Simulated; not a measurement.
# The complex V_P-Be_B in BP (F-43m) at charge 0

Wanted: the geometry of V_P-Be_B at charge 0 in BP (F-43m), and the states that it brings. We take a cell of 54 host atoms with 1 site emptied and Be put on another atom's site.

Main program and level: unnamed code; plane-wave PAW DFT, r2SCAN; relaxation and single points of a defect supercell.

### Step 1. The structure

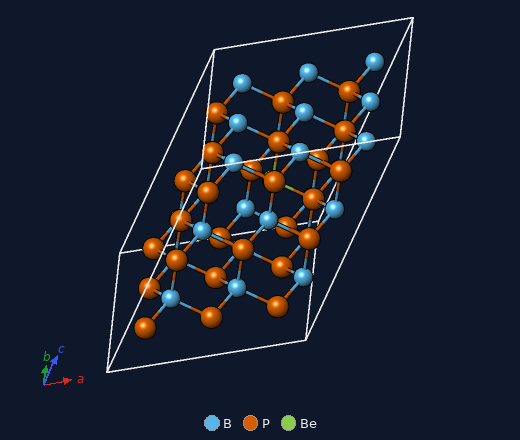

The starting structure, seen from a free direction (boron blue, phosphorus orange, beryllium green). Be lies hidden behind other atoms in this view.

The cell holds 53 atoms: 26 B, 26 P and 1 Be. Cell: a = 9.623 Å, b = 9.623 Å, c = 9.623 Å, α = 60.0°, β = 60.0°, γ = 60.0°. It derives from BP (space group F-43m). Nearest the centre at fractional (0.292, 0.625, 0.625): Be34 at 0.98 Å, P15 at 2.47 Å, P11 at 2.47 Å, P27 at 2.47 Å, B16 at 2.47 Å, B28 at 2.47 Å, B32 at 2.47 Å, B5 at 3.35 Å.

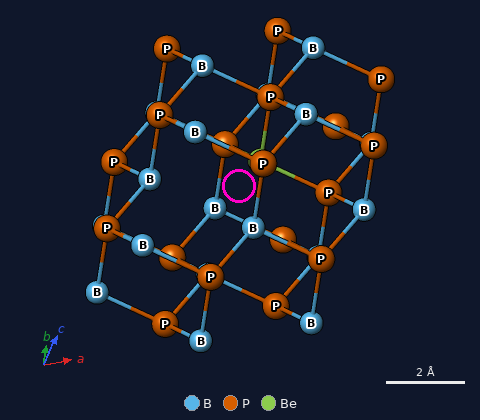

The atoms within 5 Å of the centre. A ring marks the centre wherever it is empty.

The host's dielectric constants go in as inputs: 9.31 for the electrons alone, 9.42 with the ions, computed on the host (DFPT, PBEsol, on the r2SCAN cell), and a cell off the functional's own equilibrium shifts the ionic part.

The cell's shortest repeat is 9.6 Å.

### Step 2. Geometry, r2SCAN

Random displacements of about 0.05 Å break the site symmetry at the start, so that the relaxation can reach a distorted minimum if there is one. Forces are taken on a 2×2×2 shifted mesh.

Input file q0.relax/input.yaml:

```yaml
crystal:
  lattice:
    - [0.0, 6.80455623, 6.80455623]
    - [6.80455623, 0.0, 6.80455623]
    - [6.80455623, 6.80455623, 0.0]
  atoms:
    - { symbol: B, position: [0.0, 0.0, 0.0] }
    - { symbol: P, position: [0.25, 0.25, 0.25] }
    - { symbol: B, position: [0.0, 0.0, 0.33333333] }
    - { symbol: P, position: [0.25, 0.25, 0.58333333] }
    - { symbol: B, position: [0.0, 0.0, 0.66666667] }
    - { symbol: P, position: [0.25, 0.25, 0.91666667] }
    - { symbol: B, position: [0.0, 0.33333333, 0.0] }
    - { symbol: P, position: [0.25, 0.58333333, 0.25] }
    - { symbol: B, position: [0.0, 0.33333333, 0.33333333] }
    - { symbol: B, position: [0.0, 0.33333333, 0.66666667] }
    - { symbol: P, position: [0.25, 0.58333333, 0.91666667] }
    - { symbol: B, position: [0.0, 0.66666667, 0.0] }
    - { symbol: P, position: [0.25, 0.91666667, 0.25] }
    - { symbol: B, position: [0.0, 0.66666667, 0.33333333] }
    - { symbol: P, position: [0.25, 0.91666667, 0.58333333] }
    - { symbol: B, position: [0.0, 0.66666667, 0.66666667] }
    - { symbol: P, position: [0.25, 0.91666667, 0.91666667] }
    - { symbol: B, position: [0.33333333, 0.0, 0.0] }
    - { symbol: P, position: [0.58333333, 0.25, 0.25] }
    - { symbol: B, position: [0.33333333, 0.0, 0.33333333] }
    - { symbol: P, position: [0.58333333, 0.25, 0.58333333] }
    - { symbol: B, position: [0.33333333, 0.0, 0.66666667] }
    - { symbol: P, position: [0.58333333, 0.25, 0.91666667] }
    - { symbol: B, position: [0.33333333, 0.33333333, 0.0] }
    - { symbol: P, position: [0.58333333, 0.58333333, 0.25] }
    - { symbol: B, position: [0.33333333, 0.33333333, 0.33333333] }
    - { symbol: P, position: [0.58333333, 0.58333333, 0.58333333] }
    - { symbol: B, position: [0.33333333, 0.33333333, 0.66666667] }
    - { symbol: P, position: [0.58333333, 0.58333333, 0.91666667] }
    - { symbol: B, position: [0.33333333, 0.66666667, 0.0] }
    - { symbol: P, position: [0.58333333, 0.91666667, 0.25] }
    - { symbol: B, position: [0.33333333, 0.66666667, 0.33333333] }
    - { symbol: P, position: [0.58333333, 0.91666667, 0.58333333] }
    - { symbol: Be, position: [0.33333333, 0.66666667, 0.66666667] }
    - { symbol: P, position: [0.58333333, 0.91666667, 0.91666667] }
    - { symbol: B, position: [0.66666667, 0.0, 0.0] }
    - { symbol: P, position: [0.91666667, 0.25, 0.25] }
    - { symbol: B, position: [0.66666667, 0.0, 0.33333333] }
    - { symbol: P, position: [0.91666667, 0.25, 0.58333333] }
    - { symbol: B, position: [0.66666667, 0.0, 0.66666667] }
    - { symbol: P, position: [0.91666667, 0.25, 0.91666667] }
    - { symbol: B, position: [0.66666667, 0.33333333, 0.0] }
    - { symbol: P, position: [0.91666667, 0.58333333, 0.25] }
    - { symbol: B, position: [0.66666667, 0.33333333, 0.33333333] }
    - { symbol: P, position: [0.91666667, 0.58333333, 0.58333333] }
    - { symbol: B, position: [0.66666667, 0.33333333, 0.66666667] }
    - { symbol: P, position: [0.91666667, 0.58333333, 0.91666667] }
    - { symbol: B, position: [0.66666667, 0.66666667, 0.0] }
    - { symbol: P, position: [0.91666667, 0.91666667, 0.25] }
    - { symbol: B, position: [0.66666667, 0.66666667, 0.33333333] }
    - { symbol: P, position: [0.91666667, 0.91666667, 0.58333333] }
    - { symbol: B, position: [0.66666667, 0.66666667, 0.66666667] }
    - { symbol: P, position: [0.91666667, 0.91666667, 0.91666667] }
  host:
    repeats: [3, 3, 3]
    atoms:
      - { symbol: B, position: [0.0, 0.0, 0.0] }
      - { symbol: P, position: [0.75, 0.75, 0.75] }
basis:
  ecutwfc: 500
  xc_grid: 2
hamiltonian:
  xc: r2scan
  pseudopotentials: { kind: paw, paw: { folder: soft_1 } }
kpoints:
  mp_grid: { grid: [2, 2, 2], shift: [0.5, 0.5, 0.5] }
scf:
  occupations: { method: fixed }
  max_iter: 60
output:
  forces: true
  charged_corrections:
    epsilon: 9.31
    static_epsilon: 9.42
    defect_position: [0.291667, 0.625, 0.625]
relax:
  f_tol: 0.02
  max_steps: 80
  random_displacement: { amplitude: 0.05, seed: 6923 }
checkpoint:
  write: "../q0.relax.run"
  compress: false
  write_wavefunctions: true
  write_every: 100000
```

Started as:

```
> dft run input.yaml --threads 4 --pin off --max-ram 7536MiB --backend cpu --events-out ev --progress --plain --runs-dir out
```

Numbers of over 12 decimals in the logs are rounded to 6 here.

The program printed:

```text
[... repeated set-up lines and file paths are left out, and long positions are rounded to six places ...]
Engine: dft, aarch64-unknown-linux-gnu
Pseudopotentials: kind: paw
Pseudopotential: B, paw, valence charge 3, recommended cutoff 500 eV (meta_gga), soft_1/B.paw
Pseudopotential: P, paw, valence charge 5, recommended cutoff 500 eV (meta_gga), soft_1/P.paw
Pseudopotential: Be, paw, valence charge 2, recommended cutoff 500 eV (meta_gga), soft_1/Be.paw
Functional definition: r2SCAN
  parameter k0 = 0.174
  parameter k1 = 0.065
  parameter a1 = 4.9479
  exchange = r2scan_x(k0 = k0, k1 = k1, a1 = a1)
  correlation = r2scan_c
Crystal: 53 atoms, lattice volume = 630.129 Å³
Basis set: ecut = 500 eV, 16049 PW (Γ), exchange–correlation on 144×144×144 points (8 copies of the dense FFT grid, shifted against one another)
Bands: 158, of which v1, the nominal top of the filled ones, is band 105 counted from 1 (104 counted from 0)
Symmetry: 1 space group operations
k-points: 4 of 8 (time reversal used)
Non-local potential: B, projectors of the file, l = 0: 2, l = 1: 2, l = 2: 1
Non-local potential: P, projectors of the file, l = 0: 2, l = 1: 2, l = 2: 1
Non-local potential: Be, projectors of the file, l = 0: 2, l = 1: 2, l = 2: 1
PAW form: soft (Blöchl's): semilocal exchange-correlation on the pseudo side does not see the compensation charge
PAW frozen core: B, regenerated for the run's functional (the file was generated under x = pbe(κ = 0.804, μ = 0.219515), c = pbe(β = 0.066725))
PAW frozen core: P, regenerated for the run's functional (the file was generated under x = pbe(κ = 0.804, μ = 0.219515), c = pbe(β = 0.066725))
PAW frozen core: Be, regenerated for the run's functional (the file was generated under x = pbe(κ = 0.804, μ = 0.219515), c = pbe(β = 0.066725))
PAW one-centre angular grid: B, 302 points (default); XC on 223 of its mesh's 2233 points in the sphere
PAW one-centre angular grid: P, 302 points (default); XC on 160 Gauss nodes
PAW one-centre angular grid: Be, 302 points (default); XC on 224 Gauss nodes
Initial density: superposition of atomic densities (chi_scale 0.1, normalization cell, long waves kept (reshape's long-wave potential 0.06 eV rms))
Initial wavefunctions: pseudopotential atomic-orbital guess
Functional: x = r2scan, c = r2scan; τ floored in thin density (d = 2e-4 eV/Å³)
SCF iter   1: F=—  HF=-23930.838588 eV  |F-HF|=—  |Δ(HF+E_count)|=         —  Δρ=8.42e-2  dr2=4.81e1  dr2_τ=5.33e0  ethr=3.10e-3  ⟨swp⟩=5.0  Hψ=2382  notcnv=0  defer=201
preconditioner: auto → Resta (q_TF=auto, 2.272 Å⁻¹)  ε∞=4.5  [insulator: Δε(μ)=1.298 eV  Ē_g=11.537 eV  n_scr=136 (ndim 8)  ℏωp=21.4 eV  f_vac=0.000  ε∞_Penn≈4.5]
SCF iter   2: F=—  HF=-23922.256852 eV  |F-HF|=—  |Δ(HF+E_count)|=    8.58e0  Δρ=4.23e-2  dr2=1.08e1  dr2_τ=2.19e-1  ethr=3.10e-3  ⟨swp⟩=2.0  Hψ=1103  notcnv=0  defer=204
SCF iter   3: F=—  HF=-23921.171100 eV  |F-HF|=—  |Δ(HF+E_count)|=    1.09e0  Δρ=7.88e-3  dr2=4.30e-1  dr2_τ=1.78e-2  ethr=3.10e-3  ⟨swp⟩=2.2  Hψ=754  notcnv=0  defer=202
SCF iter   4: F=—  HF=-23921.202681 eV  |F-HF|=—  |Δ(HF+E_count)|=   3.16e-2  Δρ=1.49e-3  dr2=1.20e-2  dr2_τ=6.84e-4  ethr=2.05e-4  ⟨swp⟩=3.2  Hψ=796  notcnv=0  defer=204
SCF iter   5: F=—  HF=-23921.208192 eV  |F-HF|=—  |Δ(HF+E_count)|=   5.51e-3  Δρ=4.32e-4  dr2=2.44e-3  dr2_τ=1.06e-4  ethr=5.70e-6  ⟨swp⟩=3.0  Hψ=851  notcnv=0  defer=204
SCF iter   6: F=—  HF=-23921.207907 eV  |F-HF|=—  |Δ(HF+E_count)|=   2.85e-4  Δρ=1.05e-4  dr2=1.20e-4  dr2_τ=5.73e-6  ethr=1.16e-6  ⟨swp⟩=2.2  Hψ=867  notcnv=0  defer=204
SCF iter   7: F=-23921.207910 eV  HF=-23921.207910 eV  |F-HF|=5.08e-8  |Δ(HF+E_count)|=   2.73e-6  Δρ=2.43e-5  dr2=3.75e-6  dr2_τ=1.95e-7  ethr=4.76e-9  ⟨swp⟩=4.0  Hψ=2432  notcnv=0
SCF 1 converged in 7 iterations: F = -23921.207910 eV  dr2 = 3.75e-6
  greatest PAW one-centre occupation: 0.769 electrons in one spin orbital (limit 2), on the P atom at site 26 (counted from 0), in its partial waves of l = 0
relax step   1: F+E_penalty+E_count = -23921.20791024 eV  Δ(F+E_penalty+E_count) = +0.000e0 eV  max|allowed force component| = 1.965e0 eV/Å  Δτ_max = 0.0000 Å  (7 SCF iters, dr2 threshold 1.00e-5 eV, accepted)
[... the SCF cycles and remarks between the steps are left out from here to the last step ...]
relax step   2: F+E_penalty+E_count = -23922.60749521 eV  Δ(F+E_penalty+E_count) = -1.400e0 eV  max|allowed force component| = 9.008e-1 eV/Å  Δτ_max = 0.1000 Å  (5 SCF iters, dr2 threshold 1.00e-4 eV, accepted)
relax step   3: F+E_penalty+E_count = -23922.96159708 eV  Δ(F+E_penalty+E_count) = -3.541e-1 eV  max|allowed force component| = 8.666e-2 eV/Å  Δτ_max = 0.1717 Å  (5 SCF iters, dr2 threshold 5.07e-5 eV, accepted)
relax step   4: F+E_penalty+E_count = -23922.96710225 eV  Δ(F+E_penalty+E_count) = -5.505e-3 eV  max|allowed force component| = 3.401e-2 eV/Å  Δτ_max = 0.0326 Å  (6 SCF iters, dr2 threshold 4.69e-7 eV, accepted)
SCF iter   1: F=—  HF=-23922.967815 eV  |F-HF|=—  |Δ(HF+E_count)|=         —  Δρ=2.26e-4  dr2=3.81e-4  dr2_τ=8.12e-5  ethr=2.21e-6  ⟨swp⟩=5.0  Hψ=1276  notcnv=0  defer=204
SCF iter   2: F=—  HF=-23922.967821 eV  |F-HF|=—  |Δ(HF+E_count)|=   6.45e-6  Δρ=1.22e-4  dr2=8.28e-5  dr2_τ=6.65e-7  ethr=1.81e-7  ⟨swp⟩=2.0  Hψ=826  notcnv=0  defer=204
SCF iter   3: F=—  HF=-23922.967614 eV  |F-HF|=—  |Δ(HF+E_count)|=   2.07e-4  Δρ=1.99e-5  dr2=2.22e-6  dr2_τ=1.08e-7  ethr=3.94e-8  ⟨swp⟩=2.0  Hψ=695  notcnv=0  defer=204
SCF iter   4: F=—  HF=-23922.967615 eV  |F-HF|=—  |Δ(HF+E_count)|=   3.41e-7  Δρ=4.77e-6  dr2=1.70e-7  dr2_τ=7.10e-9  ethr=1.06e-9  ⟨swp⟩=2.8  Hψ=805  notcnv=0  defer=204
SCF iter   5: F=-23922.967615 eV  HF=-23922.967615 eV  |F-HF|=1.54e-8  |Δ(HF+E_count)|=   5.21e-8  Δρ=1.55e-6  dr2=3.19e-8  dr2_τ=1.45e-9  ethr=4.76e-11  ⟨swp⟩=5.0  Hψ=1997  notcnv=0
SCF 5 converged in 5 iterations: F = -23922.967615 eV  dr2 = 3.19e-8
relax step   5: F+E_penalty+E_count = -23922.96761475 eV  Δ(F+E_penalty+E_count) = -5.125e-4 eV  max|allowed force component| = 2.433e-3 eV/Å  Δτ_max = 0.0085 Å  (5 SCF iters, accepted)
NSCF: frozen V_eff on 4 k-points
the band table was solved once a step of the walk had ended and its energy, with any forces and stress, was formed, with the checks that follow a solve (3940 applications of the Hamiltonian). They found nothing against the state; [...]
iter 1 solved again at ethr=1.52e-11 eV; its pass at ethr=3.10e-3 eV (dr2=3.19e-8 eV) is discarded
SCF iter   1: F=—  HF=-23922.967615 eV  |F-HF|=—  |Δ(HF+E_count)|=         —  Δρ=1.55e-6  dr2=3.19e-8  dr2_τ=1.45e-9  ethr=1.52e-11  ⟨swp⟩=1.0  Hψ=1760  notcnv=0
SCF iter   2: F=-23922.967615 eV  HF=-23922.967615 eV  |F-HF|=1.93e-9  |Δ(HF+E_count)|=  9.68e-10  Δρ=7.61e-7  dr2=3.74e-9  dr2_τ=1.93e-10  ethr=1.52e-11  ⟨swp⟩=4.0  Hψ=1505  notcnv=0
SCF 6 converged in 2 iterations: F = -23922.967615 eV  dr2 = 3.74e-9
NSCF: frozen V_eff on 4 k-points
the band table was solved once a step of the walk had ended and its energy, with any forces and stress, was formed, with the checks that follow a solve (2481 applications of the Hamiltonian). They found nothing against the state; [...]
SCF converged after 2 iterations
Free energy (F): -23922.967615 eV
Harris-Foulkes:  -23922.967615 eV  (|F-HF|=1.93e-9)
Internal energy: -23922.967615 eV  (E = F + TS)
E sigma→0 (E₀):  -23922.967615 eV
Fermi energy:    8.597907 eV
--- Per-component energies (eV) ---
  E_band       = 435.165587
  E_kinetic    = 3148.059578
  E_local      = -1842.796795  (includes V_loc(G=0)·N_el)
  E_nonlocal   = 1017.333990
  E_hartree    = 550.022254
  E_xc         = -2653.903028
  E_vxc        = -2849.483758  (∫ρ·V_xc dr)
  E_paw        = -16846.770795  (= ΣΔE_a)
  E_vpaw       = -267.291340  (= ΣTr[D̂ρ^β])
  E_aug_tail   = 0.000007  (compensation charges beyond the density's cutoff)
  E_vtau       = 129.299681  (kinetic-family band-sum trace: ∫τ·v_τ [+ j·A + Jᵃ·Aᵃ] dr)
  E_ewald      = -7292.059403
  E_core_change = -2.853423  (= ΣΔE_core)
  E_smearing   = -0.000000  (= −TS)
  E_closure    = 0.000000  (closes the sum)
  Σ components = -23922.967615   (vs F -23922.967615, Δ=0.00e0)
--- Forces (eV/Å), atoms counted from 1 ---
  atom   1  B     -0.00021679    -0.00034304    -0.00057198
  atom   2  P     -0.00027174    -0.00003671     0.00037739
  [... 2 atoms left out ...]
  atom   5  B      0.00112929    -0.00035777    -0.00037369
  [... 5 atoms left out ...]
  atom  11  P      0.00076275     0.00069943     0.00121722
  atom  12  B      0.00099655    -0.00006883    -0.00002498
  [... 2 atoms left out ...]
  atom  15  P     -0.00013301     0.00094504    -0.00035020
  atom  16  B      0.00021590     0.00027704     0.00035255
  [... 3 atoms left out ...]
  atom  20  B      0.00000362     0.00062105     0.00144967
  [... 6 atoms left out ...]
  atom  27  P     -0.00052475    -0.00008159    -0.00073766
  atom  28  B     -0.00003228     0.00060731    -0.00200253
  [... 3 atoms left out ...]
  atom  32  B     -0.00140734    -0.00202330     0.00239421
  [... 1 atom left out ...]
  atom  34  Be     0.00054440    -0.00033257    -0.00083401
  [... 19 atoms left out ...]
  max |Σ_I F_I| component: 4.99e-3 eV/Å
--- Band table (eV) ---
  k-point 0: bands = ["-7.2083", "-6.1969", "-5.6006", "-5.6006", [... 150 left out ...] "14.8073", "15.1727", "15.4582", "15.4582"]
  k-point 1: bands = ["-6.8887", "-6.5121", "-6.2005", "-5.9150", [... 150 left out ...] "15.1968", "15.2421", "15.2859", "15.3054"]
  [... further k-points left out ...]
--- Relaxed structure (5 steps of the walk, 5 accepted, 0 SCFs on fresh bases) ---
  F+E_penalty+E_count = -23922.96761475 eV   max|allowed force component| = 2.433e-3 eV/Å
  atoms:
    - { symbol: B, position: [-0.000534, 0.000908, 0.000674] }
    - { symbol: P, position: [0.249951, 0.250932, 0.250696] }
    [... 2 atoms left out ...]
    - { symbol: B, position: [-0.001388, 0.004037, 0.666765] }
    [... 5 atoms left out ...]
    - { symbol: P, position: [0.245908, 0.580629, 0.920418] }
    - { symbol: B, position: [-0.001391, 0.666997, 0.003799] }
    [... 2 atoms left out ...]
    - { symbol: P, position: [0.245910, 0.920680, 0.580388] }
    - { symbol: B, position: [-0.015276, 0.673233, 0.672999] }
    [... 3 atoms left out ...]
    - { symbol: B, position: [0.332278, 0.004029, 0.333088] }
    [... 6 atoms left out ...]
    - { symbol: P, position: [0.585939, 0.580647, 0.580400] }
    - { symbol: B, position: [0.338513, 0.319513, 0.672955] }
    [... 3 atoms left out ...]
    - { symbol: B, position: [0.338481, 0.673160, 0.319364] }
    [... 1 atom left out ...]
    - { symbol: Be, position: [0.323121, 0.657856, 0.657585] }
    [... 19 atoms left out ...]
```

Wall time 2.6 min (4 threads of Arm Neoverse V1, shared host); peak memory 2.9 GiB; 10 min of CPU time.

Relaxation path:

```tsv
step	energy less that of the first step (eV)	largest force component (eV/Å)
1	0.0000	1.9648
2	-1.3996	0.9008
3	-1.7537	0.0867
4	-1.7592	0.0340
5	-1.7597	0.0024
```

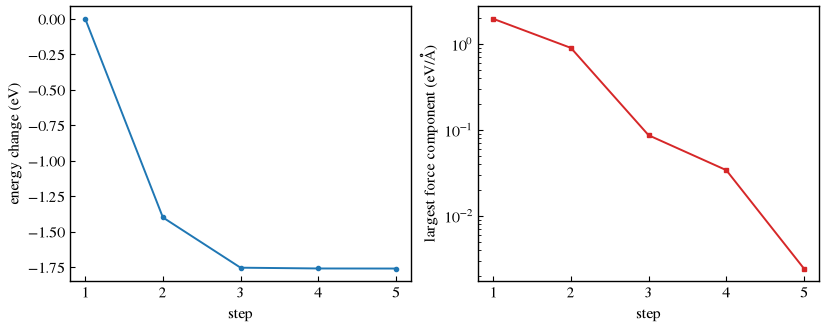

Energy and largest force along the relaxation.

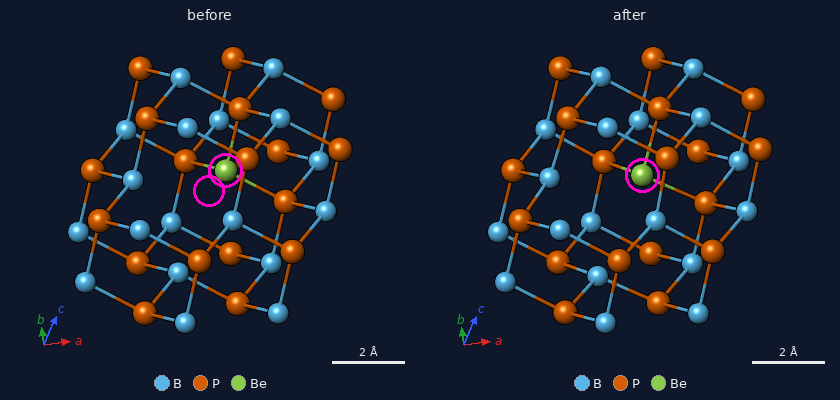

Before and after: the atoms that start within 5 Å of the centre. Be34, which moves most, is ringed if it is among them. A ring with no atom in it marks the empty centre.

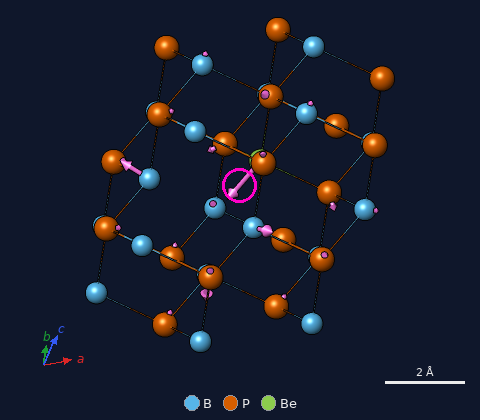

Displacements in the relaxation from the typed sites near the centre, exaggerated, the mean shift taken out; the longest in the cell stands for 0.23 Å. A ring marks the centre wherever it is empty.

The atoms that moved most (Å, from the sites as typed, ahead of the random displacement, the mean shift of all atoms taken out):

```tsv
atom	dx	dy	dz	length
Be34	-0.130	-0.130	-0.130	0.225
B16	0.080	-0.060	-0.060	0.116
B28	-0.059	0.079	-0.059	0.115
B32	-0.059	-0.059	0.079	0.115
P15	-0.001	-0.047	-0.001	0.047
P11	-0.001	-0.001	-0.047	0.047
P27	-0.046	-0.001	-0.001	0.046
P4	0.021	-0.003	0.021	0.029
```

The largest force component ends at 0.0024 eV/Å, within the tolerance of 0.02 eV/Å. The energy fell by 1.76 eV, counted from the randomly displaced start.

The atoms nearest to the centre after the run:

```tsv
atom	distance (Å)
Be34	0.761
P27	2.479
P11	2.486
P15	2.488
B28	2.566
B32	2.567
B16	2.575
P21	3.331
P25	3.332
P6	3.337
P13	3.339
P47	3.343
P51	3.344
B46	3.373
B50	3.374
B24	3.379
```

(Continued in part 2 of 2.)

[Logs are printed without paths, hosts, clocks, repeated set-up lines and the standing remarks that a program may print on its own settings, such as how far it seeks lower states.]

[Hosts, paths, dates, database ids (printed as entryN), source tags and the programs' standing remarks are cut or masked in the printed files.]

[A defect's name tells the site on which it was built; relaxed atoms can leave that site.]

[For some hosts the program warned that the k-mesh of the response run may be too coarse for force constants and the static dielectric constant; such warnings are not shown here.]
